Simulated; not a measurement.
**Si: field-gradient calculation**

Si (P6₃/mmc, 8 atoms in the cell), computed with DFT, r2SCAN, plane-wave PAW, default files, scalar-relativistic, no spin polarisation.

The structure derives from an entry of the Crystallography Open Database. It belongs to a series of runs on one base structure; here: functional r2SCAN. Figures and captions count atoms from 1; the log counts them from 0 in places.

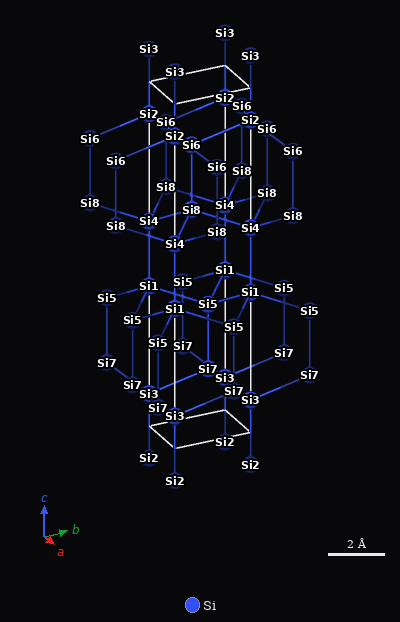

The input geometry (ball-and-stick view of the cell of the calculation, seen slightly off an axis; neighbours outside the cell are drawn fainter; atoms are numbered from 1 in the order of the input). Near neighbours in the crystal (not all of them lie inside the picture): Si has 4 Si at 2.33 to 2.38 Å.

### The input
```yaml
crystal:
  lattice:
    - [3.7948, 0.0, 0.0]
    - [-1.8974, 3.2863932023, 0.0]
    - [0.0, 0.0, 12.7099]
  atoms:
    - { symbol: Si, position: [0.0, 0.0, 0.4062] }
    - { symbol: Si, position: [0.0, 0.0, 0.9062] }
    - { symbol: Si, position: [0.0, 0.0, 0.0938] }
    - { symbol: Si, position: [0.0, 0.0, 0.5938] }
    - { symbol: Si, position: [0.3333333333, 0.6666666667, 0.3437] }
    - { symbol: Si, position: [0.6666666667, 0.3333333333, 0.8437] }
    - { symbol: Si, position: [0.3333333333, 0.6666666667, 0.1563] }
    - { symbol: Si, position: [0.6666666667, 0.3333333333, 0.6563] }
kpoints:
  mp_grid: { grid: [10, 10, 3] }
scf:
  occupations: { method: fermi_dirac, width: 0.01 }
hamiltonian:
  xc: r2scan
  pseudopotentials: { kind: paw }
output:
  forces: true
  stress: true
  populations: true
  efg: { contact_densities: true }
  write_density: true
  write_potential: true
  elf: true
  volumetric_format: npy
```

Run on 1 thread of Arm Neoverse N1, 54 GiB of memory available, shared host.

Command:
```bash
dft run input.yaml --threads 1 --pin off --max-ram 3072MiB --backend cpu --events-out ev --progress --plain --runs-dir out
```

### Output
```
Engine: dft, aarch64-unknown-linux-gnu
Pseudopotentials: kind: paw
Pseudopotential: Si, paw, valence charge 4, recommended cutoff 500 eV (meta_gga), Si.paw
Functional definition: r2SCAN
  parameter k0 = 0.174
  parameter k1 = 0.065
  parameter a1 = 4.9479
  exchange = r2scan_x(k0 = k0, k1 = k1, a1 = a1)
  correlation = r2scan_c
Crystal: 8 atoms, lattice volume = 158.508 Å³
Basis set: ecut = 500 eV, 3923 PW (Γ), exchange–correlation on 120×120×384 points (64 copies of the dense FFT grid, shifted against one another)
Bands: 24, of which v1, the nominal top of the filled ones, is band 16 counted from 1 (15 counted from 0)
Symmetry: 24 space group operations
Space group: P63/mmc (ITA 194), of the structure as read, at distance tolerance 5.4e-5 Å
k-points: 28 of 300
Non-local potential: Si, projectors of the file, l = 0: 2, l = 1: 2, l = 2: 2
PAW form: soft (Blöchl's): semilocal exchange-correlation on the pseudo side does not see the compensation charge
PAW frozen core: Si, regenerated for the run's functional (the file was generated under x = pbe(κ = 0.804, μ = 0.2195149727645171), c = pbe(β = 0.06672455060314922))
PAW one-centre angular grid: Si, 302 points (default); XC on 160 Gauss nodes
Initial density: superposition of atomic densities (neutral atoms: chi_scale 0, normalization atom), corrected by the library's trained network
Initial wavefunctions: pseudopotential atomic-orbital guess
Functional: x = r2scan, c = r2scan; τ floored in thin density (d = 2e-4 eV/Å³)
SCF iter   1: F=—  HF=-5112.386238 eV  |F-HF|=—  |Δ(HF+E_count)|=         —  Δρ=3.44e-3  dr2=1.54e-2  dr2_τ=5.19e-2  ethr=1.77e-3  ⟨swp⟩=7.7  Hψ=4165  notcnv=0
preconditioner: auto → Resta (q_TF=auto, 2.090 Å⁻¹)  ε∞=4.9  [insulator: Δε(μ)=0.767 eV  Ē_g=8.442 eV  σ=0.010 eV  W_gap=1.00  n_scr=26 (ndim 8)  ℏωp=16.7 eV  f_vac=0.000  D(μ)=0.00/eV (n_scr^D=0)  ε∞_Penn≈4.9]
SCF iter   2: F=—  HF=-5112.451930 eV  |F-HF|=—  |Δ(HF+E_count)|=   6.57e-2  Δρ=2.32e-3  dr2=6.44e-3  dr2_τ=2.62e-5  ethr=4.80e-5  ⟨swp⟩=2.9  Hψ=1569  notcnv=0  defer=64
SCF iter   3: F=—  HF=-5112.450836 eV  |F-HF|=—  |Δ(HF+E_count)|=   1.09e-3  Δρ=2.89e-4  dr2=1.02e-4  dr2_τ=7.08e-6  ethr=2.01e-5  ⟨swp⟩=3.0  Hψ=1207  notcnv=0  defer=64
SCF iter   4: F=—  HF=-5112.450919 eV  |F-HF|=—  |Δ(HF+E_count)|=   8.22e-5  Δρ=6.19e-5  dr2=4.24e-6  dr2_τ=8.47e-8  ethr=3.20e-7  ⟨swp⟩=2.2  Hψ=1037  notcnv=0  defer=64
SCF iter   5: F=—  HF=-5112.450956 eV  |F-HF|=—  |Δ(HF+E_count)|=   3.80e-5  Δρ=1.07e-5  dr2=3.89e-7  dr2_τ=3.32e-9  ethr=1.32e-8  ⟨swp⟩=2.0  Hψ=1053  notcnv=0  defer=64
SCF iter   6: F=-5112.450957 eV  HF=-5112.450957 eV  |F-HF|=9.85e-9  |Δ(HF+E_count)|=   9.63e-8  Δρ=4.17e-6  dr2=3.18e-8  dr2_τ=3.43e-10  ethr=3.13e-10  ⟨swp⟩=13.6  Hψ=4669  notcnv=0
SCF 1 converged in 6 iterations: F = -5112.450957 eV  dr2 = 3.18e-8
  greatest PAW one-centre occupation: 0.645 electrons in one spin orbital (limit 2), on the Si atom at site 7 (counted from 0), in its partial waves of l = 0
```

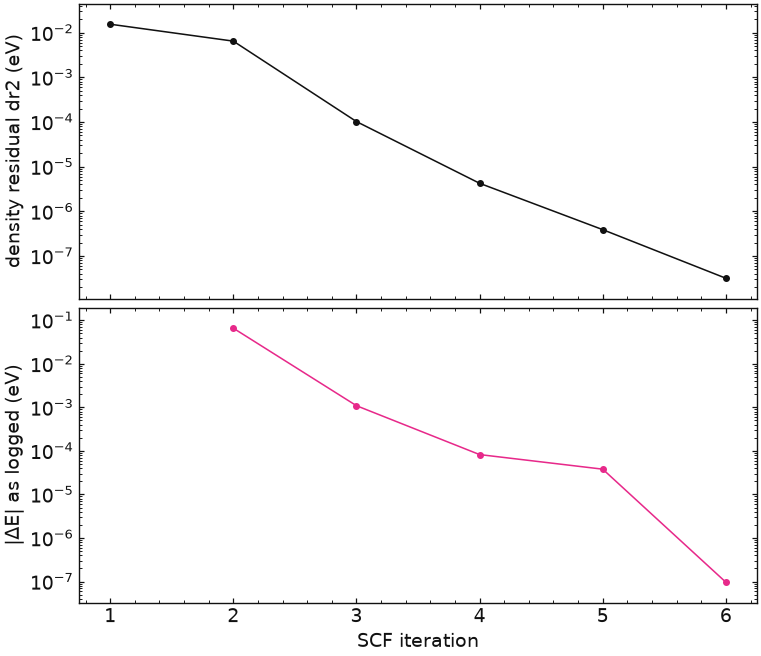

Convergence of the self-consistent field: density residual dr2 and size of the energy change against the SCF iteration. The residual falls at every step.

```
SCF converged after 6 iterations
Free energy (F): -5112.450957 eV
Harris-Foulkes:  -5112.450957 eV  (|F-HF|=9.85e-9)
Internal energy: -5112.450957 eV  (E = F + TS)
E sigma→0 (E₀):  -5112.450957 eV
Fermi energy:    6.791276 eV
--- Per-component energies (eV) ---
  E_band       = 29.914001
  E_kinetic    = 325.610941
  E_local      = -212.062621  (includes V_loc(G=0)·N_el)
  E_nonlocal   = 200.952399
  E_hartree    = 59.690020
  E_xc         = -413.118228
  E_vxc        = -399.410371  (∫ρ·V_xc dr)
  E_paw        = -4156.317397  (= ΣΔE_a)
  E_vpaw       = -20.175170  (= ΣTr[D̂ρ^β])
  E_aug_tail   = 0.000035  (compensation charges beyond the density's cutoff)
  E_vtau       = 15.619256  (kinetic-family band-sum trace: ∫τ·v_τ [+ j·A + Jᵃ·Aᵃ] dr)
  E_ewald      = -916.594643
  E_core_change = -0.611464  (= ΣΔE_core)
  E_smearing   = -0.000000  (= −TS)
  E_closure    = 0.000000  (closes the sum)
  Σ components = -5112.450957   (vs F -5112.450957, Δ=0.00e0)
--- Forces (eV/Å), atoms counted from 1 ---
  atom   1  Si     0.00000000    -0.00000000     0.34656970
  atom   2  Si     0.00000000     0.00000000     0.34656970
  atom   3  Si     0.00000000    -0.00000000    -0.34656970
  atom   4  Si     0.00000000     0.00000000    -0.34656970
  atom   5  Si    -0.00000000     0.00000000    -0.14991876
  atom   6  Si     0.00000000    -0.00000000    -0.14991876
  atom   7  Si    -0.00000000     0.00000000     0.14991876
  atom   8  Si     0.00000000    -0.00000000     0.14991876
  max |Σ_I F_I| component: 8.33e-17 eV/Å
--- Stress (GPa, compression-positive) ---
        3.251104       0.000000       0.000000
       -0.000000       3.251104       0.000000
        0.000000       0.000000      -1.220484
  P = ⅓ Tr σ = 1.7606 GPa (17.606 kbar)
--- PAW observables at the nuclei: V_zz in 10²¹ V/m², potentials from the cell's mean, atoms counted from 1 ---
  atom   1  Si V_zz =    +0.804095   η = 0.0000   by run symmetry: allowed
            electrostatic potential = -1358.138217 V   contact ρ = 12788.803394 e/Å³
  atom   2  Si V_zz =    +0.804095   η = 0.0000   by run symmetry: allowed
            electrostatic potential = -1358.138217 V   contact ρ = 12788.803394 e/Å³
  atom   3  Si V_zz =    +0.804095   η = 0.0000   by run symmetry: allowed
            electrostatic potential = -1358.138217 V   contact ρ = 12788.803394 e/Å³
  atom   4  Si V_zz =    +0.804095   η = 0.0000   by run symmetry: allowed
            electrostatic potential = -1358.138217 V   contact ρ = 12788.803394 e/Å³
  atom   5  Si V_zz =    +0.720769   η = 0.0000   by run symmetry: allowed
            electrostatic potential = -1358.163255 V   contact ρ = 12788.859430 e/Å³
  atom   6  Si V_zz =    +0.720769   η = 0.0000   by run symmetry: allowed
            electrostatic potential = -1358.163255 V   contact ρ = 12788.859430 e/Å³
  atom   7  Si V_zz =    +0.720769   η = 0.0000   by run symmetry: allowed
            electrostatic potential = -1358.163255 V   contact ρ = 12788.859430 e/Å³
  atom   8  Si V_zz =    +0.720769   η = 0.0000   by run symmetry: allowed
            electrostatic potential = -1358.163255 V   contact ρ = 12788.859430 e/Å³
--- Band table (eV; the first three rows and the last of 28) ---
  k-point 0: bands = ["-6.3564", "-5.5588", "-5.5288", "-4.0348", "-1.0267", "2.0417", "2.0722", "5.0323", "5.0323", "5.4810", "5.4810", "5.6558", "5.6558", "6.1922", "6.3951", "6.3951", "8.2507", "8.6496", "8.7784", "8.9614", "8.9614", "9.0617", "9.5308", "9.5308"]
  k-point 1: bands = ["-6.2637", "-5.9887", "-4.9634", "-4.3523", "-0.5308", "0.6107", "3.6619", "5.0940", "5.0940", "5.2626", "5.2715", "5.2715", "5.9283", "5.9283", "6.2495", "6.2495", "8.3102", "8.4895", "9.1218", "9.1218", "9.2189", "9.2313", "9.4117", "9.4117"]
  k-point 2: bands = ["-6.2303", "-5.4343", "-5.4034", "-3.9072", "-0.9556", "2.0638", "2.0954", "4.0935", "4.6388", "4.7508", "4.8107", "5.2722", "5.3861", "5.5634", "6.0289", "6.2075", "8.5850", "8.8641", "8.9049", "9.2813", "9.4571", "9.6462", "9.7089", "10.0399"]
  k-point 27: bands = ["-3.2864", "-3.1011", "-2.5815", "-2.4588", "-1.2004", "-1.1453", "-0.6929", "-0.3505", "1.5125", "1.5406", "2.1980", "2.3225", "2.9737", "3.6135", "3.8618", "4.0761", "7.9515", "8.1309", "8.8812", "10.2690", "10.3545", "10.7482", "11.7779", "11.8602"]
--- Löwdin populations: 8 sites ---
  site symbol       q [e]
     0     Si      3.9530
     1     Si      3.9530
     2     Si      3.9530
     3     Si      3.9530
     4     Si      3.9664
     5     Si      3.9664
     6     Si      3.9664
     7     Si      3.9664
  spilling = 0.010075 (of n_electrons = 32.000000)
```

### File rho_z.tsv
```
# z_ang	rho[e/angstrom^3]
# format = dft-planar-average/11
# lattice	3.794800000	0.000000000	0.000000000
# lattice	-1.897400000	3.286393202	0.000000000
# lattice	0.000000000	0.000000000	12.709900000
# sites	8
# site	14	0.000000000	0.000000000	5.162761380
# site	14	0.000000000	0.000000000	11.517711380
# site	14	0.000000000	0.000000000	1.192188620
# site	14	0.000000000	0.000000000	7.547138620
# site	14	-0.000000000	2.190928802	4.368392630
# site	14	1.897400000	1.095464401	10.723342630
# site	14	-0.000000000	2.190928802	1.986557370
# site	14	1.897400000	1.095464401	8.341507370
0.000000	1.218921e-1
0.132395	1.241586e-1
0.264790	1.307192e-1
0.397184	1.407075e-1
0.529579	1.527306e-1
0.661974	1.661461e-1
0.794369	1.823677e-1
0.926764	2.039026e-1
1.059158	2.316337e-1
1.191553	2.629821e-1
1.323948	2.923028e-1
1.456343	3.131259e-1
1.588737	3.206870e-1
1.721132	3.132819e-1
1.853527	2.925756e-1
1.985922	2.633018e-1
2.118317	2.319210e-1
2.250711	2.040998e-1
2.383106	1.824620e-1
2.515501	1.661649e-1
2.647896	1.527095e-1
2.780291	1.406612e-1
2.912685	1.306463e-1
3.045080	1.240617e-1
3.177475	1.217856e-1
3.309870	1.240617e-1
3.442265	1.306463e-1
3.574659	1.406612e-1
3.707054	1.527095e-1
3.839449	1.661649e-1
3.971844	1.824620e-1
4.104239	2.040998e-1
4.236633	2.319210e-1
4.369028	2.633018e-1
4.501423	2.925756e-1
4.633818	3.132819e-1
4.766212	3.206870e-1
4.898607	3.131259e-1
5.031002	2.923028e-1
5.163397	2.629821e-1
5.295792	2.316337e-1
5.428186	2.039026e-1
5.560581	1.823677e-1
5.692976	1.661461e-1
5.825371	1.527306e-1
5.957766	1.407075e-1
6.090160	1.307192e-1
6.222555	1.241586e-1
6.354950	1.218921e-1
6.487345	1.241586e-1
6.619740	1.307192e-1
6.752134	1.407075e-1
6.884529	1.527306e-1
7.016924	1.661461e-1
7.149319	1.823677e-1
7.281714	2.039026e-1
7.414108	2.316337e-1
7.546503	2.629821e-1
7.678898	2.923028e-1
7.811293	3.131259e-1
7.943687	3.206870e-1
8.076082	3.132819e-1
8.208477	2.925756e-1
8.340872	2.633018e-1
8.473267	2.319210e-1
8.605661	2.040998e-1
8.738056	1.824620e-1
8.870451	1.661649e-1
9.002846	1.527095e-1
9.135241	1.406612e-1
9.267635	1.306463e-1
9.400030	1.240617e-1
9.532425	1.217856e-1
9.664820	1.240617e-1
9.797215	1.306463e-1
9.929609	1.406612e-1
10.062004	1.527095e-1
10.194399	1.661649e-1
10.326794	1.824620e-1
10.459189	2.040998e-1
10.591583	2.319210e-1
10.723978	2.633018e-1
10.856373	2.925756e-1
10.988768	3.132819e-1
11.121162	3.206870e-1
11.253557	3.131259e-1
11.385952	2.923028e-1
11.518347	2.629821e-1
11.650742	2.316337e-1
11.783136	2.039026e-1
11.915531	1.823677e-1
12.047926	1.661461e-1
12.180321	1.527306e-1
12.312716	1.407075e-1
12.445110	1.307192e-1
12.577505	1.241586e-1
```

### File v_z.tsv
```
# z_ang	v_es[eV]	v_tot[eV]
# format = dft-planar-average/11
# xc	r2scan
# density_cutoff_ev	2000
# datasets	Si=:simpson_from_first_knot:soft:shift=0
# lattice	3.794800000	0.000000000	0.000000000
# lattice	-1.897400000	3.286393202	0.000000000
# lattice	0.000000000	0.000000000	12.709900000
# sites	8
# site	14	0.000000000	0.000000000	5.162761380
# site	14	0.000000000	0.000000000	11.517711380
# site	14	0.000000000	0.000000000	1.192188620
# site	14	0.000000000	0.000000000	7.547138620
# site	14	-0.000000000	2.190928802	4.368392630
# site	14	1.897400000	1.095464401	10.723342630
# site	14	-0.000000000	2.190928802	1.986557370
# site	14	1.897400000	1.095464401	8.341507370
0.000000	8.407590e0	6.725822e-1
0.132395	8.211213e0	4.475053e-1
0.264790	7.632806e0	-2.923302e-1
0.397184	6.604772e0	-1.536804e0
0.529579	5.017170e0	-3.550451e0
0.661974	3.050597e0	-6.116486e0
0.794369	1.038622e0	-8.800762e0
0.926764	-7.896223e-1	-1.133834e1
1.059158	-2.290345e0	-1.346160e1
1.191553	-3.470401e0	-1.519242e1
1.323948	-4.466138e0	-1.655983e1
1.456343	-5.189661e0	-1.745609e1
1.588737	-5.455925e0	-1.776138e1
1.721132	-5.200954e0	-1.746893e1
1.853527	-4.487498e0	-1.658532e1
1.985922	-3.500005e0	-1.522752e1
2.118317	-2.328796e0	-1.350856e1
2.250711	-8.381272e-1	-1.139307e1
2.383106	9.811735e-1	-8.859876e0
2.515501	2.986112e0	-6.157278e0
2.647896	4.948901e0	-3.579905e0
2.780291	6.536207e0	-1.576834e0
2.912685	7.564537e0	-3.812876e-1
3.045080	8.142291e0	3.699541e-1
3.177475	8.338557e0	6.877053e-1
3.309870	8.142291e0	3.699541e-1
3.442265	7.564537e0	-3.812876e-1
3.574659	6.536207e0	-1.576834e0
3.707054	4.948901e0	-3.579905e0
3.839449	2.986112e0	-6.157278e0
3.971844	9.811735e-1	-8.859876e0
4.104239	-8.381272e-1	-1.139307e1
4.236633	-2.328796e0	-1.350856e1
4.369028	-3.500005e0	-1.522752e1
4.501423	-4.487498e0	-1.658532e1
4.633818	-5.200954e0	-1.746893e1
4.766212	-5.455925e0	-1.776138e1
4.898607	-5.189661e0	-1.745609e1
5.031002	-4.466138e0	-1.655983e1
5.163397	-3.470401e0	-1.519242e1
5.295792	-2.290345e0	-1.346160e1
5.428186	-7.896223e-1	-1.133834e1
5.560581	1.038622e0	-8.800762e0
5.692976	3.050597e0	-6.116486e0
5.825371	5.017170e0	-3.550451e0
5.957766	6.604772e0	-1.536804e0
6.090160	7.632806e0	-2.923302e-1
6.222555	8.211213e0	4.475053e-1
6.354950	8.407590e0	6.725822e-1
6.487345	8.211213e0	4.475053e-1
6.619740	7.632806e0	-2.923302e-1
6.752134	6.604772e0	-1.536804e0
6.884529	5.017170e0	-3.550451e0
7.016924	3.050597e0	-6.116486e0
7.149319	1.038622e0	-8.800762e0
7.281714	-7.896223e-1	-1.133834e1
7.414108	-2.290345e0	-1.346160e1
7.546503	-3.470401e0	-1.519242e1
7.678898	-4.466138e0	-1.655983e1
7.811293	-5.189661e0	-1.745609e1
7.943687	-5.455925e0	-1.776138e1
8.076082	-5.200954e0	-1.746893e1
8.208477	-4.487498e0	-1.658532e1
8.340872	-3.500005e0	-1.522752e1
8.473267	-2.328796e0	-1.350856e1
8.605661	-8.381272e-1	-1.139307e1
8.738056	9.811735e-1	-8.859876e0
8.870451	2.986112e0	-6.157278e0
9.002846	4.948901e0	-3.579905e0
9.135241	6.536207e0	-1.576834e0
9.267635	7.564537e0	-3.812876e-1
9.400030	8.142291e0	3.699541e-1
9.532425	8.338557e0	6.877053e-1
9.664820	8.142291e0	3.699541e-1
9.797215	7.564537e0	-3.812876e-1
9.929609	6.536207e0	-1.576834e0
10.062004	4.948901e0	-3.579905e0
10.194399	2.986112e0	-6.157278e0
10.326794	9.811735e-1	-8.859876e0
10.459189	-8.381272e-1	-1.139307e1
10.591583	-2.328796e0	-1.350856e1
10.723978	-3.500005e0	-1.522752e1
10.856373	-4.487498e0	-1.658532e1
10.988768	-5.200954e0	-1.746893e1
11.121162	-5.455925e0	-1.776138e1
11.253557	-5.189661e0	-1.745609e1
11.385952	-4.466138e0	-1.655983e1
11.518347	-3.470401e0	-1.519242e1
11.650742	-2.290345e0	-1.346160e1
11.783136	-7.896223e-1	-1.133834e1
11.915531	1.038622e0	-8.800762e0
12.047926	3.050597e0	-6.116486e0
12.180321	5.017170e0	-3.550451e0
12.312716	6.604772e0	-1.536804e0
12.445110	7.632806e0	-2.923302e-1
12.577505	8.211213e0	4.475053e-1
```

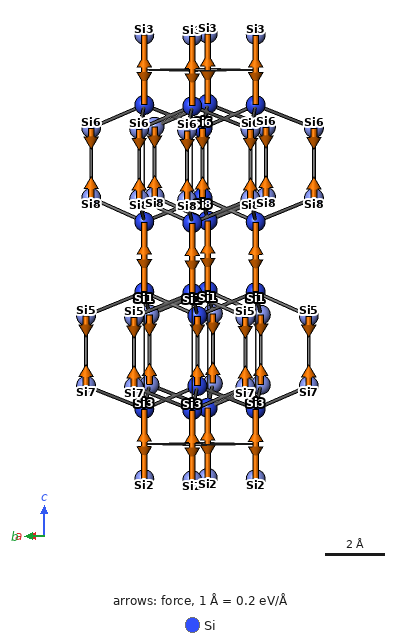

Forces on the atoms as orange arrows (ball-and-stick view of the cell of the calculation, seen at an oblique angle; neighbours outside the cell are drawn fainter; atoms are numbered from 1 in the order of the input). The largest act on Si1, Si2, Si3, Si4 (0.35 eV/Å); Si5, Si6, Si7, Si8 (0.15 eV/Å). The geometry is not a stationary point of this energy.

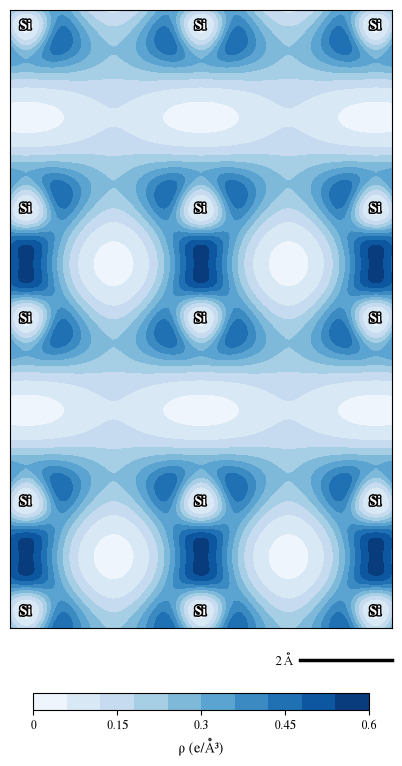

Valence electron density on the (100) plane of the conventional cell. Si–Si (2.38 Å): the density is about 0.56 e/Å³ at the midpoint, a local maximum along the line. Away from the nuclei the density in this plane falls to 0.04 e/Å³ at its lowest. Core electrons are frozen (PAW), so the fields are smoothed inside the atomic spheres.

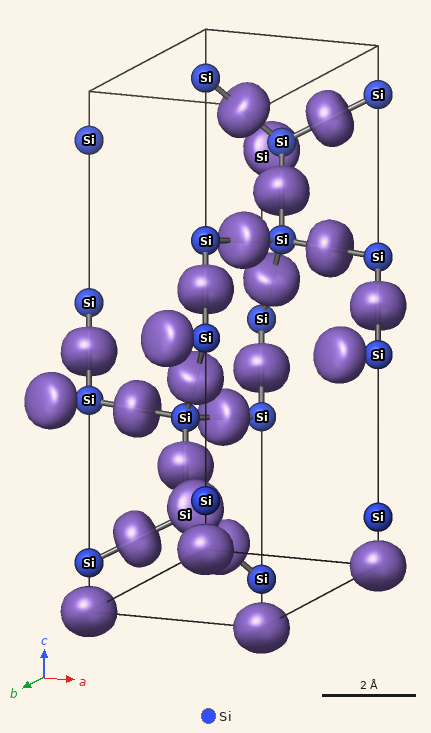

Isosurface of the electron localisation function at 0.85 (purple), seen at an oblique angle. Only the valence region is drawn (cores and ρ < 0.01 e/Å³ removed). Sticks mark near contacts. The outline is the cell set on symmetry axes. The ELF exceeds this value in 16 regions between bonded Si–Si atoms (shared pairs), counted in one cell of 8 atoms. Along the contacts the grid gives the following. Si–Si (2.33 Å): the ELF peaks at about 0.95 between the atoms, as expected for localised, shared-pair bonding.

### Results in brief

| quantity | value |
| --- | --- |
| outcome | converged |
| space group (tolerance 0.01 Å) | P6₃/mmc (194) |
| electrons treated | 32 |
| free energy | −5112.4510 eV |
| Fermi energy | 6.791 eV |
| gap on the k-point mesh | 0.80 eV |
| pressure | 1.76 GPa |
| field gradient V_zz (10²¹ V/m²) | Si 0.80, Si 0.80, Si 0.80, Si 0.80, Si 0.72, Si 0.72, Si 0.72, Si 0.72 |
| largest force (length of the vector) | 0.347 eV/Å |
| wall time | 38 s |
| peak memory | 0.77 GiB |
